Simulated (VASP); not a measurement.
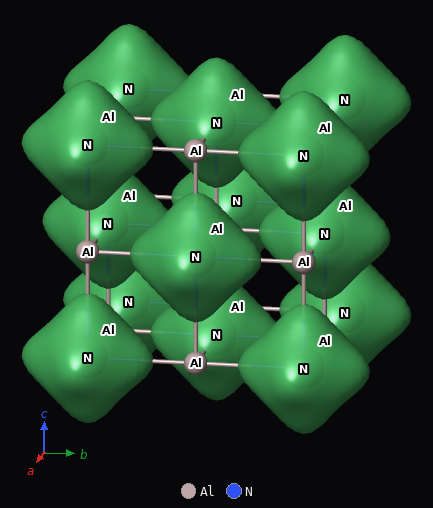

Figure 1: AlN. Isosurface of the ELF at 0.65 (green), seen slightly off an axis. Core shells and regions of very low density are left out. Sticks mark near contacts.

Space group Fm-3m; a structure from a database of computed crystals, not necessarily the ambient phase; computed pressure about −8 GPa in this cell.

These are results of VASP 6.6.1, Kohn-Sham DFT of a periodic cell, PBE, VASP PAW PBE potentials, gw, light, not measurements.

In a PAW calculation such maps are meaningful between the atoms, not at the nuclei.

Question: Where are the electrons localised?

Answer: The ELF exceeds this value in four regions on N in which the atom's valence shell and bonds are merged, counted in one cell of 8 atoms. Any copies at cell faces, edges or corners count once. Profiles from the grid: Al–N (2.03 Å): the ELF peaks at about 0.85 in the valence shell of N, 0.7 Å from its nucleus, and is about 0.80 at the midpoint.

Question: Does the calculation make it a metal, or give it a gap?

Answer: It is gapped, with a Kohn–Sham gap of 5.0 eV on the k-point mesh (the band edges may lie off the mesh, which would make the gap smaller).

Run time: the PBE single point behind this (2 atoms in its input) needed 2.5 s (wall time) on one MPI rank of Intel Xeon Platinum 8375C (Ice Lake). Launch command: `mpirun -np 1 vasp_std > vasp.out`. The host was shared, so the time is rough.
